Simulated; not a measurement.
# Single-point calculation, with input and output: SiH$_{4}$

The run: single-point calculation of SiH$_{4}$. Method and program: RKS wB97M-V/def2-TZVPPD.

The input adds 5 ghost centres (basis functions without nuclei or electrons, not drawn) at the places of a partner molecule, so the energy is that in the basis of the pair. The geometry: rigid move from PBE0-D4/def2-TZVP.

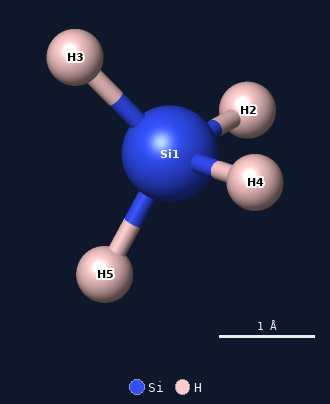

Figure 1. The structure (ball-and-stick view, seen at a tilt; atoms are numbered from 1 in the order of the input).

Key numbers:

| quantity | value |
| --- | --- |
| outcome | converged |
| total energy | −7941.5411 eV |
| SCF solution under orbital rotations | stable |
| hardware | 4 threads of AMD EPYC, 31 GiB of memory available, shared host |
| wall time | 6 s (CPU time 21 s) |
| peak memory | 0.65 GiB |

The input:
```yaml
crystal:
  periodic: [false, false, false]
  atoms:
    - {symbol: Si, position_ang: [0.103080, -0.068574, -1.842323]}
    - {symbol: H, position_ang: [0.866639, -1.281490, -1.472438]}
    - {symbol: H, position_ang: [0.902522, 1.162723, -1.656996]}
    - {symbol: H, position_ang: [-1.133352, 0.011802, -1.009235]}
    - {symbol: H, position_ang: [-0.342227, -0.170707, -3.257045]}
basis:
  gaussian:
    orbitals: "def2-TZVPPD.json"
    ghost_atoms:
      - {symbol: O, position_ang: [-1.031950, -0.009664, 1.558680]}
      - {symbol: C, position_ang: [0.280397, 0.084079, 1.754499]}
      - {symbol: O, position_ang: [1.107084, 0.128606, 0.889987]}
      - {symbol: H, position_ang: [-1.183719, -0.031968, 0.598140]}
      - {symbol: H, position_ang: [0.500567, 0.114914, 2.830821]}
hamiltonian: {xc: {name: wB97M-V}}
```

Launch command:
```bash
dft run in.yaml --threads 4 --pin off --events-out ev --progress --plain --max-ram 9574MiB
```

Output:
```
Functional definition: wB97M-V
  name "wB97M-V"
  cite "Mardirossian & Head-Gordon, J. Chem. Phys. 144, 214110 (2016) doi:10.1063/1.4952647"
  cite "Becke, J. Chem. Phys. 107, 8554 (1997) doi:10.1063/1.475007"
  cite "Vydrov & Van Voorhis, J. Chem. Phys. 133, 244103 (2010) doi:10.1063/1.3521275"
  # Of w^i u^j: cxij and so on, Table III.
  parameter omega = 0.3/bohr
  parameter cx = 0.15
  parameter cx01 = 1.007
  parameter cx10 = 0.259
  parameter css00 = 0.443
  parameter css04 = -1.437
  parameter css10 = -4.535
  parameter css20 = -3.390
  parameter css43 = 4.278
  parameter cos00 = 1.000
  parameter cos10 = 1.358
  parameter cos20 = 2.924
  parameter cos21 = -8.812
  parameter cos60 = -1.390
  parameter cos61 = 9.142
  parameter b = 6.0
  parameter c = 0.01
  gx(w, u) = 1 - cx + cx01*u + cx10*w
  gss(w, u) = css00 + css04*u^4 + css10*w + css20*w^2 + css43*w^4*u^3
  gos(w, u) = cos00 + cos10*w + (cos20 + cos21*u)*w^2 + (cos60 + cos61*u)*w^6
  exchange = spin_sum(e_x_unif_sr(omega)*gx(b97_w, b97_u_x)) + cx*exact_x_sr(omega) + exact_x_lr(omega)
  correlation = spin_sum(e_c_pw_mod_same_spin*gss(b97_w, b97_u_same))
      + integral(e_c_pw_mod_opposite_spin*gos(b97_w_opposite, b97_u_opposite)) + vv10(b, c)
1170 factors; their error is unknown
374 factors; integrals over basis functions are off by at most 3.8e-5 eV
mean field evaluation 1: about -7941.3915 eV, gradient 6.2e0 eV
mean field evaluation 2: about -7941.5278 eV, gradient 1.1e0 eV
mean field evaluation 4: about -7941.5388 eV, gradient 3.5e-1 eV
mean field evaluation 8: about -7941.5411 eV, gradient 2.4e-2 eV
mean field -7941.54107662 eV, -291.8462515959 hartree, gradient 4.8e-5 eV, S^2 0.000000; 0 other end points of the search recorded, 0 dependent functions left out
reference -7941.54112869 eV, -291.8462535094 hartree; 9, 9 occupied and 258, 258 virtual orbitals, 1170 factors
Total energy: -7941.54112869 eV, -291.8462535094 hartree
```
